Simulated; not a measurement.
# V_Al-Bi_N in AlN (F-43m), charge +1

How does the lattice of AlN (F-43m) respond to V_Al-Bi_N at charge +1, and which states lie at the filling edge? The model is a cell of 54 host atoms with 1 site emptied and Bi put on another atom's site.

Main program and level: unnamed code; plane-wave PAW DFT, r2SCAN; relaxation and single points of a defect supercell at fixed charge in a uniform background.

## Step 1: The starting structure

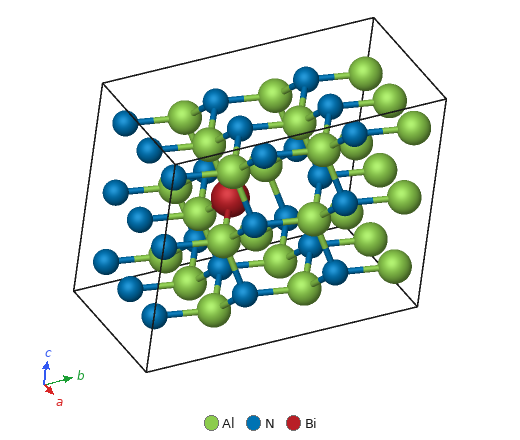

Start, viewed slightly off an axis; aluminium green, nitrogen blue, bismuth red.

The cell holds 53 atoms: 26 Al, 26 N and 1 Bi. Cell: a = 9.269 Å, b = 9.269 Å, c = 9.269 Å, α = 60.0°, β = 60.0°, γ = 60.0°. It derives from AlN (space group F-43m). Nearest the centre at fractional (0.375, 0.542, 0.708): Bi30 at 0.95 Å, Al29 at 2.38 Å, N34 at 2.38 Å, Al46 at 2.38 Å, Al25 at 2.38 Å, N18 at 2.38 Å, N35 at 2.38 Å, N28 at 3.23 Å. The cell carries charge +1.

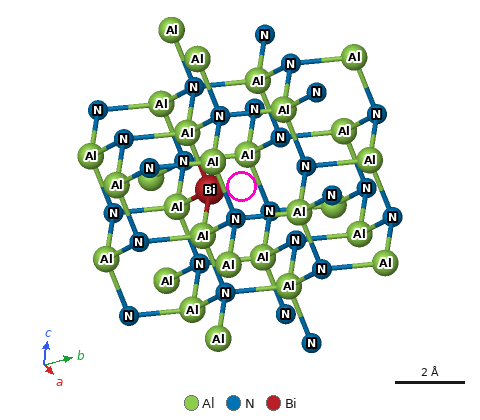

The atoms within 5 Å of the centre. A ring marks the centre wherever it is empty.

Coordinates:

```xyz
53
Lattice="0.0000 6.5542 6.5542 6.5542 0.0000 6.5542 6.5542 6.5542 0.0000" Properties=species:S:1:pos:R:3 pbc="T T T"
Al    0.0000    0.0000    0.0000
N     1.0924    1.0924    1.0924
Al    2.1847    2.1847    0.0000
N     3.2771    3.2771    1.0924
Al    4.3695    4.3695    0.0000
N     5.4618    5.4618    1.0924
Al    2.1847    0.0000    2.1847
N     3.2771    1.0924    3.2771
Al    4.3695    2.1847    2.1847
N     5.4618    3.2771    3.2771
Al    6.5542    4.3695    2.1847
N     7.6466    5.4618    3.2771
Al    4.3695    0.0000    4.3695
N     5.4618    1.0924    5.4618
Al    6.5542    2.1847    4.3695
N     7.6466    3.2771    5.4618
Al    8.7389    4.3695    4.3695
N     9.8313    5.4618    5.4618
Al    0.0000    2.1847    2.1847
N     1.0924    3.2771    3.2771
Al    2.1847    4.3695    2.1847
N     3.2771    5.4618    3.2771
Al    4.3695    6.5542    2.1847
N     5.4618    7.6466    3.2771
Al    2.1847    2.1847    4.3695
N     3.2771    3.2771    5.4618
Al    4.3695    4.3695    4.3695
N     5.4618    5.4618    5.4618
Al    6.5542    6.5542    4.3695
Bi    7.6466    7.6466    5.4618
Al    4.3695    2.1847    6.5542
N     5.4618    3.2771    7.6466
Al    6.5542    4.3695    6.5542
N     7.6466    5.4618    7.6466
N     9.8313    7.6466    7.6466
Al    0.0000    4.3695    4.3695
N     1.0924    5.4618    5.4618
Al    2.1847    6.5542    4.3695
N     3.2771    7.6466    5.4618
Al    4.3695    8.7389    4.3695
N     5.4618    9.8313    5.4618
Al    2.1847    4.3695    6.5542
N     3.2771    5.4618    7.6466
Al    4.3695    6.5542    6.5542
N     5.4618    7.6466    7.6466
Al    6.5542    8.7389    6.5542
N     7.6466    9.8313    7.6466
Al    4.3695    4.3695    8.7389
N     5.4618    5.4618    9.8313
Al    6.5542    6.5542    8.7389
N     7.6466    7.6466    9.8313
Al    8.7389    8.7389    8.7389
N     9.8313    9.8313    9.8313
```

The host's dielectric constants go in as inputs: 4.64 for the electrons alone, 8.51 with the ions, computed on the host (DFPT, PBEsol, on the r2SCAN cell), and a cell off the functional's own equilibrium shifts the ionic part.

The cell's shortest repeat is 9.3 Å.

## Step 2: Relaxing the atoms, r2SCAN

Random displacements of about 0.05 Å break the site symmetry at the start, so that the relaxation can reach a distorted minimum if there is one. Forces are taken at one point at (¼, ¼, ¼). The cell holds 1 electron fewer than the neutral one, with a uniform background that keeps it neutral on the whole.

Input file qp1.relax/input.yaml:

```yaml
crystal:
  lattice:
    - [0.0, 2.18472995, 2.18472995]
    - [2.18472995, 0.0, 2.18472995]
    - [2.18472995, 2.18472995, 0.0]
  atoms:
    - { symbol: Al, position: [0.0, 0.0, 0.0] }
    - { symbol: "N", position: [0.25, 0.25, 0.25] }
  supercell: [3, 3, 3]
  defects: [{ vacancy: 34 }, { substitution: { at: 29, symbol: Bi } }]
total_charge: 1
basis:
  ecutwfc: 500
  xc_grid: 2
hamiltonian:
  xc: r2scan
  pseudopotentials: { kind: paw, paw: { folder: soft_1 } }
kpoints:
  mp_grid: { grid: [1, 1, 1], shift: [0.25, 0.25, 0.25] }
scf:
  occupations: { method: fixed }
  max_iter: 80
output:
  forces: true
  charged_corrections:
    epsilon: 4.64
    static_epsilon: 8.51
    defect_position: [0.375, 0.541667, 0.708333]
relax:
  f_tol: 0.02
  max_steps: 80
  random_displacement: { amplitude: 0.05, seed: 6375 }
checkpoint:
  write: "../qp1.relax.run"
  compress: false
  write_wavefunctions: true
  write_every: 100000
```

Launch:

```console
> dft run input.yaml --threads 4 --pin off --max-ram 7536MiB --backend cpu --events-out ev --progress --plain --runs-dir out
```

Numbers of over 12 decimals in the logs are rounded to 6 here.

The log of the run:

```text
[... repeated set-up lines and file paths are left out, and long positions are rounded to six places ...]
Engine: dft, aarch64-unknown-linux-gnu
Pseudopotentials: kind: paw
Pseudopotential: Al, paw, valence charge 3, recommended cutoff 500 eV (meta_gga), soft_1/Al.paw
Pseudopotential: N, paw, valence charge 5, recommended cutoff 500 eV (meta_gga), soft_1/N.paw
Pseudopotential: Bi, paw, valence charge 15, recommended cutoff 500 eV (meta_gga), soft_1/Bi.paw
Functional definition: r2SCAN
  parameter k0 = 0.174
  parameter k1 = 0.065
  parameter a1 = 4.9479
  exchange = r2scan_x(k0 = k0, k1 = k1, a1 = a1)
  correlation = r2scan_c
Crystal: 53 atoms, lattice volume = 563.102 Å³
Basis set: ecut = 500 eV, 14331 PW (Γ), exchange–correlation on 144×144×144 points (8 copies of the dense FFT grid, shifted against one another)
Bands: 164, of which v1, the nominal top of the filled ones, is band 111 counted from 1 (110 counted from 0)
Symmetry: 1 space group operations
k-points: 1
Non-local potential: Al, projectors of the file, l = 0: 2, l = 1: 2, l = 2: 1
Non-local potential: N, projectors of the file, l = 0: 2, l = 1: 2, l = 2: 1
Non-local potential: Bi, projectors of the file, l = 0: 2, l = 1: 2, l = 2: 2, l = 3: 1
PAW form: soft (Blöchl's): semilocal exchange-correlation on the pseudo side does not see the compensation charge
PAW frozen core: Al, regenerated for the run's functional (the file was generated under x = pbe(κ = 0.804, μ = 0.219515), c = pbe(β = 0.066725))
PAW frozen core: N, regenerated for the run's functional (the file was generated under x = pbe(κ = 0.804, μ = 0.219515), c = pbe(β = 0.066725))
PAW frozen core: Bi, regenerated for the run's functional (the file was generated under x = pbe(κ = 0.804, μ = 0.219515), c = pbe(β = 0.066725))
PAW one-centre angular grid: Al, 302 points (default); XC on 160 Gauss nodes
PAW one-centre angular grid: N, 302 points (default); XC on 160 Gauss nodes
PAW one-centre angular grid: Bi, 590 points (default); XC on 160 Gauss nodes
Initial density: superposition of atomic densities (chi_scale 0.1, normalization cell, long waves kept (reshape's long-wave potential 0.31 eV rms))
Initial wavefunctions: pseudopotential atomic-orbital guess
Functional: x = r2scan, c = r2scan; τ floored in thin density (d = 2e-4 eV/Å³)
SCF iter   1: F=—  HF=-36558.274012 eV  |F-HF|=—  |Δ(HF+E_count)|=         —  Δρ=1.35e-1  dr2=1.28e2  dr2_τ=1.38e1  ethr=3.10e-3  ⟨swp⟩=5.0  Hψ=563  notcnv=0  defer=51
preconditioner: auto → Resta (q_TF=auto, 2.336 Å⁻¹)  ε∞=3.3  [insulator: Δε(μ)=0.308 eV  Ē_g=14.890 eV  n_scr=112 (ndim 8)  ℏωp=22.8 eV  f_vac=0.000  ε∞_Penn≈3.3]
SCF iter   2: F=—  HF=-36529.878829 eV  |F-HF|=—  |Δ(HF+E_count)|=    2.84e1  Δρ=6.31e-2  dr2=2.54e1  dr2_τ=3.76e0  ethr=3.10e-3  ⟨swp⟩=4.0  Hψ=359  notcnv=0  defer=51
SCF iter   3: F=—  HF=-36533.387613 eV  |F-HF|=—  |Δ(HF+E_count)|=    3.51e0  Δρ=5.53e-2  dr2=2.49e1  dr2_τ=2.40e0  ethr=3.10e-3  ⟨swp⟩=3.0  Hψ=284  notcnv=0  defer=51
SCF iter   4: F=—  HF=-36530.904682 eV  |F-HF|=—  |Δ(HF+E_count)|=    2.48e0  Δρ=2.75e-2  dr2=6.33e0  dr2_τ=2.07e-1  ethr=3.10e-3  ⟨swp⟩=3.0  Hψ=217  notcnv=0  defer=51
SCF iter   5: F=—  HF=-36531.396695 eV  |F-HF|=—  |Δ(HF+E_count)|=   4.92e-1  Δρ=3.60e-2  dr2=1.22e1  dr2_τ=7.51e-1  ethr=2.85e-3  ⟨swp⟩=3.0  Hψ=256  notcnv=0  defer=51
SCF iter   6: F=—  HF=-36531.131113 eV  |F-HF|=—  |Δ(HF+E_count)|=   2.66e-1  Δρ=2.67e-2  dr2=7.13e0  dr2_τ=3.56e-1  ethr=2.85e-3  ⟨swp⟩=2.0  Hψ=175  notcnv=0  defer=51
SCF iter   7: F=—  HF=-36530.547195 eV  |F-HF|=—  |Δ(HF+E_count)|=   5.84e-1  Δρ=1.48e-2  dr2=1.91e0  dr2_τ=4.04e-2  ethr=2.85e-3  ⟨swp⟩=2.0  Hψ=118  notcnv=0  defer=48
SCF iter   8: F=—  HF=-36530.965983 eV  |F-HF|=—  |Δ(HF+E_count)|=   4.19e-1  Δρ=2.92e-2  dr2=8.12e0  dr2_τ=2.42e-1  ethr=8.60e-4  ⟨swp⟩=2.0  Hψ=175  notcnv=0  defer=51  recentre
SCF iter   9: F=—  HF=-36530.470597 eV  |F-HF|=—  |Δ(HF+E_count)|=   4.95e-1  Δρ=8.29e-3  dr2=6.30e-1  dr2_τ=2.86e-2  ethr=8.60e-4  ⟨swp⟩=2.0  Hψ=119  notcnv=0  defer=51
SCF iter  10: F=—  HF=-36530.440857 eV  |F-HF|=—  |Δ(HF+E_count)|=   2.97e-2  Δρ=4.44e-3  dr2=2.15e-1  dr2_τ=6.53e-3  ethr=2.84e-4  ⟨swp⟩=1.0  Hψ=172  notcnv=0  defer=51
SCF iter  11: F=—  HF=-36530.434965 eV  |F-HF|=—  |Δ(HF+E_count)|=   5.89e-3  Δρ=4.20e-3  dr2=1.77e-1  dr2_τ=3.95e-3  ethr=9.68e-5  ⟨swp⟩=1.0  Hψ=116  notcnv=0  defer=48
SCF iter  12: F=—  HF=-36530.436816 eV  |F-HF|=—  |Δ(HF+E_count)|=   1.85e-3  Δρ=1.25e-2  dr2=1.42e0  dr2_τ=4.66e-2  ethr=7.96e-5  ⟨swp⟩=2.0  Hψ=117  notcnv=0  defer=48  recentre
SCF iter  13: F=—  HF=-36530.431453 eV  |F-HF|=—  |Δ(HF+E_count)|=   5.36e-3  Δρ=5.55e-3  dr2=2.80e-1  dr2_τ=9.01e-3  ethr=7.96e-5  ⟨swp⟩=1.0  Hψ=116  notcnv=0  defer=48
SCF iter  14: F=—  HF=-36530.445867 eV  |F-HF|=—  |Δ(HF+E_count)|=   1.44e-2  Δρ=1.32e-2  dr2=1.61e0  dr2_τ=5.56e-2  ethr=7.96e-5  ⟨swp⟩=1.0  Hψ=116  notcnv=0  defer=48  recentre
SCF iter  15: F=—  HF=-36530.428586 eV  |F-HF|=—  |Δ(HF+E_count)|=   1.73e-2  Δρ=2.64e-3  dr2=6.50e-2  dr2_τ=1.77e-3  ethr=7.96e-5  ⟨swp⟩=1.0  Hψ=116  notcnv=0  defer=48
SCF iter  16: F=—  HF=-36530.427810 eV  |F-HF|=—  |Δ(HF+E_count)|=   7.75e-4  Δρ=1.76e-3  dr2=2.94e-2  dr2_τ=8.27e-4  ethr=2.93e-5  ⟨swp⟩=1.0  Hψ=116  notcnv=0  defer=48
SCF iter  17: F=—  HF=-36530.427473 eV  |F-HF|=—  |Δ(HF+E_count)|=   3.37e-4  Δρ=1.02e-3  dr2=9.48e-3  dr2_τ=2.93e-4  ethr=1.32e-5  ⟨swp⟩=1.0  Hψ=116  notcnv=0  defer=48
SCF iter  18: F=—  HF=-36530.427097 eV  |F-HF|=—  |Δ(HF+E_count)|=   3.76e-4  Δρ=5.96e-4  dr2=3.17e-3  dr2_τ=9.92e-5  ethr=4.27e-6  ⟨swp⟩=1.0  Hψ=164  notcnv=0  defer=48
SCF iter  19: F=—  HF=-36530.427067 eV  |F-HF|=—  |Δ(HF+E_count)|=   3.00e-5  Δρ=9.06e-5  dr2=7.23e-5  dr2_τ=1.69e-5  ethr=1.43e-6  ⟨swp⟩=1.0  Hψ=116  notcnv=0  defer=48
SCF iter  20: F=—  HF=-36530.427073 eV  |F-HF|=—  |Δ(HF+E_count)|=   6.22e-6  Δρ=2.91e-4  dr2=7.55e-4  dr2_τ=2.08e-5  ethr=3.26e-8  ⟨swp⟩=1.0  Hψ=116  notcnv=0  defer=48
SCF iter  21: F=—  HF=-36530.427066 eV  |F-HF|=—  |Δ(HF+E_count)|=   7.37e-6  Δρ=3.55e-5  dr2=1.27e-5  dr2_τ=2.17e-6  ethr=3.26e-8  ⟨swp⟩=1.0  Hψ=116  notcnv=0  defer=48
SCF iter  22: F=-36530.427065 eV  HF=-36530.427066 eV  |F-HF|=9.96e-7  |Δ(HF+E_count)|=   3.06e-7  Δρ=1.11e-5  dr2=1.18e-6  dr2_τ=2.30e-8  ethr=4.50e-9  ⟨swp⟩=3.0  Hψ=389  notcnv=0
SCF 1 converged in 22 iterations: F = -36530.427065 eV  dr2 = 1.18e-6
  greatest PAW one-centre occupation: 0.989 electrons in one spin orbital (limit 2), on the Bi atom at site 29 (counted from 0), in its partial waves of l = 2
[...]
relax step   7: F+E_penalty+E_count = -36551.96462195 eV  Δ(F+E_penalty+E_count) = -3.783e-1 eV  max|allowed force component| = 4.868e-1 eV/Å  Δτ_max = 0.1953 Å  (6 SCF iters, dr2 threshold 1.00e-4 eV, accepted)
relax step   8: F+E_penalty+E_count = -36551.70373389 eV  Δ(F+E_penalty+E_count) = +2.609e-1 eV  max|allowed force component| = 1.904e0 eV/Å  Δτ_max = 0.2000 Å  (7 SCF iters, dr2 threshold 1.66e-5 eV, rejected (line search))
relax step   9: F+E_penalty+E_count = -36552.08902369 eV  Δ(F+E_penalty+E_count) = -1.244e-1 eV  max|allowed force component| = 1.149e-1 eV/Å  Δτ_max = 0.0975 Å  (9 SCF iters, accepted)
relax step  10: F+E_penalty+E_count = -36552.09815038 eV  Δ(F+E_penalty+E_count) = -9.127e-3 eV  max|allowed force component| = 1.261e-1 eV/Å  Δτ_max = 0.0285 Å  (7 SCF iters, dr2 threshold 8.25e-7 eV, accepted)
relax step  11: F+E_penalty+E_count = -36552.10435602 eV  Δ(F+E_penalty+E_count) = -6.206e-3 eV  max|allowed force component| = 9.206e-2 eV/Å  Δτ_max = 0.0235 Å  (6 SCF iters, dr2 threshold 9.94e-7 eV, accepted)
relax step  12: F+E_penalty+E_count = -36552.11111477 eV  Δ(F+E_penalty+E_count) = -6.759e-3 eV  max|allowed force component| = 5.408e-2 eV/Å  Δτ_max = 0.0473 Å  (7 SCF iters, dr2 threshold 4.51e-6 eV, accepted)
relax step  13: F+E_penalty+E_count = -36551.94432315 eV  Δ(F+E_penalty+E_count) = +1.668e-1 eV  max|allowed force component| = 1.049e0 eV/Å  Δτ_max = 0.1505 Å  (8 SCF iters, dr2 threshold 1.01e-6 eV, rejected (line search))
relax step  14: F+E_penalty+E_count = -36552.11258484 eV  Δ(F+E_penalty+E_count) = -1.470e-3 eV  max|allowed force component| = 3.867e-2 eV/Å  Δτ_max = 0.0347 Å  (9 SCF iters, accepted)
relax step  15: F+E_penalty+E_count = -36552.11316060 eV  Δ(F+E_penalty+E_count) = -5.758e-4 eV  max|allowed force component| = 2.666e-2 eV/Å  Δτ_max = 0.0028 Å  (5 SCF iters, dr2 threshold 5.16e-7 eV, accepted)
SCF iter   1: F=—  HF=-36552.113383 eV  |F-HF|=—  |Δ(HF+E_count)|=         —  Δρ=1.50e-4  dr2=1.35e-4  dr2_τ=3.78e-4  ethr=8.49e-7  ⟨swp⟩=5.0  Hψ=328  notcnv=0  defer=51
SCF iter   2: F=—  HF=-36552.113469 eV  |F-HF|=—  |Δ(HF+E_count)|=   8.67e-5  Δρ=7.34e-5  dr2=2.83e-5  dr2_τ=1.01e-6  ethr=6.08e-8  ⟨swp⟩=2.0  Hψ=283  notcnv=0  defer=48
SCF iter   3: F=—  HF=-36552.113242 eV  |F-HF|=—  |Δ(HF+E_count)|=   2.27e-4  Δρ=2.54e-5  dr2=3.66e-6  dr2_τ=4.46e-7  ethr=1.28e-8  ⟨swp⟩=2.0  Hψ=204  notcnv=0  defer=48
SCF iter   4: F=—  HF=-36552.113242 eV  |F-HF|=—  |Δ(HF+E_count)|=   2.07e-7  Δρ=1.31e-5  dr2=1.08e-6  dr2_τ=1.29e-7  ethr=1.65e-9  ⟨swp⟩=2.0  Hψ=219  notcnv=0  defer=48
SCF iter   5: F=-36552.113242 eV  HF=-36552.113242 eV  |F-HF|=1.01e-8  |Δ(HF+E_count)|=   7.72e-8  Δρ=4.41e-6  dr2=9.30e-8  dr2_τ=8.42e-9  ethr=4.50e-11  ⟨swp⟩=3.0  Hψ=594  notcnv=0
SCF 16 converged in 5 iterations: F = -36552.113242 eV  dr2 = 9.30e-8
relax step  16: F+E_penalty+E_count = -36552.11324240 eV  Δ(F+E_penalty+E_count) = -8.180e-5 eV  max|allowed force component| = 1.930e-2 eV/Å  Δτ_max = 0.0028 Å  (5 SCF iters, accepted)
NSCF: frozen V_eff on 1 k-points
the band table was solved once a step of the walk had ended and its energy, with any forces and stress, was formed, with the checks that follow a solve (912 applications of the Hamiltonian). They found nothing against the state; [...]
iter 1 solved again at ethr=4.20e-11 eV; its pass at ethr=3.10e-3 eV (dr2=9.32e-8 eV) is discarded
SCF iter   1: F=—  HF=-36552.113242 eV  |F-HF|=—  |Δ(HF+E_count)|=         —  Δρ=4.41e-6  dr2=9.30e-8  dr2_τ=8.42e-9  ethr=4.20e-11  ⟨swp⟩=1.0  Hψ=457  notcnv=0
SCF iter   2: F=-36552.113242 eV  HF=-36552.113242 eV  |F-HF|=4.70e-9  |Δ(HF+E_count)|=   1.14e-8  Δρ=2.47e-6  dr2=3.01e-8  dr2_τ=2.72e-9  ethr=4.19e-11  ⟨swp⟩=3.0  Hψ=390  notcnv=0
SCF 17 converged in 2 iterations: F = -36552.113242 eV  dr2 = 3.01e-8
NSCF: frozen V_eff on 1 k-points
the band table was solved once a step of the walk had ended and its energy, with any forces and stress, was formed, with the checks that follow a solve (638 applications of the Hamiltonian). They found nothing against the state; [...]
SCF converged after 2 iterations
Free energy (F): -36552.113242 eV
Harris-Foulkes:  -36552.113242 eV  (|F-HF|=4.70e-9)
Internal energy: -36552.113242 eV  (E = F + TS)
E sigma→0 (E₀):  -36552.113242 eV
Fermi energy:    9.721736 eV
--- Per-component energies (eV) ---
  E_band       = 242.241467
  E_kinetic    = 4358.350206
  E_local      = -6962.548889  (includes V_loc(G=0)·N_el)
  E_nonlocal   = 1544.749764
  E_hartree    = 2635.642062
  E_xc         = -2635.321846
  E_vxc        = -3193.140814  (∫ρ·V_xc dr)
  E_paw        = -26421.659490  (= ΣΔE_a)
  E_vpaw       = -948.161932  (= ΣTr[D̂ρ^β])
  E_aug_tail   = 0.000005  (compensation charges beyond the density's cutoff)
  E_vtau       = 171.709183  (kinetic-family band-sum trace: ∫τ·v_τ [+ j·A + Jᵃ·Aᵃ] dr)
  E_ewald      = -9069.868921
  E_core_change = -1.456134  (= ΣΔE_core)
  E_smearing   = -0.000000  (= −TS)
  E_closure    = -0.000000  (closes the sum)
  E_deformation_potential = 17.474704  (in the stress; not in F)
  Σ components = -36552.113242   (vs F -36552.113242, Δ=0.00e0)
--- Forces (eV/Å), atoms counted from 1 ---
  atom   1  Al     0.00078879     0.00103077    -0.00044811
  atom   2  N     -0.00030533     0.00026168     0.00088789
  [... 10 atoms left out ...]
  atom  13  Al    -0.00202889    -0.00590466     0.00442034
  [... 4 atoms left out ...]
  atom  18  N     -0.00022539    -0.00182495    -0.00520477
  [... 6 atoms left out ...]
  atom  25  Al     0.00351743     0.00487047    -0.00509956
  [... 3 atoms left out ...]
  atom  29  Al     0.00148364     0.00239921    -0.00125041
  atom  30  Bi     0.01977624    -0.01042206     0.00004805
  atom  31  Al     0.00192616    -0.00144724     0.00142579
  [... 2 atoms left out ...]
  atom  34  N     -0.00219724     0.00040787    -0.00252852
  atom  35  N     -0.00192822     0.00279490     0.00033984
  [... 10 atoms left out ...]
  atom  46  Al    -0.00188468     0.00702513     0.00104087
  [... 5 atoms left out ...]
  atom  52  Al     0.00466952     0.00289427     0.00216529
  [... 1 atom left out ...]
  max |Σ_I F_I| component: 3.23e-2 eV/Å
--- Charged-cell corrections in eV (Makov–Payne, q = +1.000 e, ε = 8.510) ---
  F (periodic)     = -36552.113242  (uncorrected; the corrections below are reported, never added to it)
  E_corr1          = +0.295917  (monopole, q²α_M/2εL)
  F Makov-Payne    = -36551.817326  (F + E_corr1; no measured alignment; for a localised charge, not one spread in a band: unchecked)
  no potential alignment in this run, which stands beside a crystal: run the host's input off dft write-host-input, and read the two finished runs by dft place-levels (neither reads a slab, a wire or a sheet, whose cell leaves a vacuum)
--- Band table (eV) ---
  k-point 0: bands = ["-14.8531", "-14.7666", "-14.6390", "-14.5980", [... 156 left out ...] "18.3818", "18.5843", "18.7431", "18.7585"]
--- Relaxed structure (16 steps of the walk, 14 accepted, 0 SCFs on fresh bases) ---
  F+E_penalty+E_count = -36552.11324240 eV   max|allowed force component| = 1.930e-2 eV/Å
  atoms:
    - { symbol: Al, position: [0.000618, -0.004620, 0.003342] }
    - { symbol: N, position: [0.083586, 0.080052, 0.086108] }
    [... 10 atoms left out ...]
    - { symbol: Al, position: [-0.003878, 0.663926, 0.010395] }
    [... 4 atoms left out ...]
    - { symbol: N, position: [0.058315, 0.751931, 0.768126] }
    [... 6 atoms left out ...]
    - { symbol: Al, position: [0.334858, 0.323375, 0.023065] }
    [... 3 atoms left out ...]
    - { symbol: Al, position: [0.313965, 0.329829, 0.648477] }
    - { symbol: Bi, position: [0.341121, 0.592409, 0.675419] }
    - { symbol: Al, position: [0.333868, 0.665187, 0.001195] }
    [... 2 atoms left out ...]
    - { symbol: N, position: [0.433655, 0.752006, 0.392692] }
    - { symbol: N, position: [0.419208, 0.748293, 0.753775] }
    [... 10 atoms left out ...]
    - { symbol: Al, position: [0.688564, 0.323335, 0.669372] }
    [... 5 atoms left out ...]
    - { symbol: Al, position: [0.666622, 0.665185, 0.668405] }
    [... 1 atom left out ...]
```

It took 2.5 min on 4 threads of Arm Neoverse V1, shared host; peak memory 1.2 GiB; 9.5 min of CPU time.

(Continued in part 2 of 2.)

[Logs are printed without paths, hosts, clocks, repeated set-up lines and the standing remarks that a program may print on its own settings, such as how far it seeks lower states.]

[Hosts, paths, dates, database ids (printed as entryN), source tags and the programs' standing remarks are cut or masked in the printed files.]

[A defect's name tells the site on which it was built; relaxed atoms can leave that site.]

[For some hosts the program warned that the k-mesh of the response run may be too coarse for force constants and the static dielectric constant; such warnings are not shown here.]
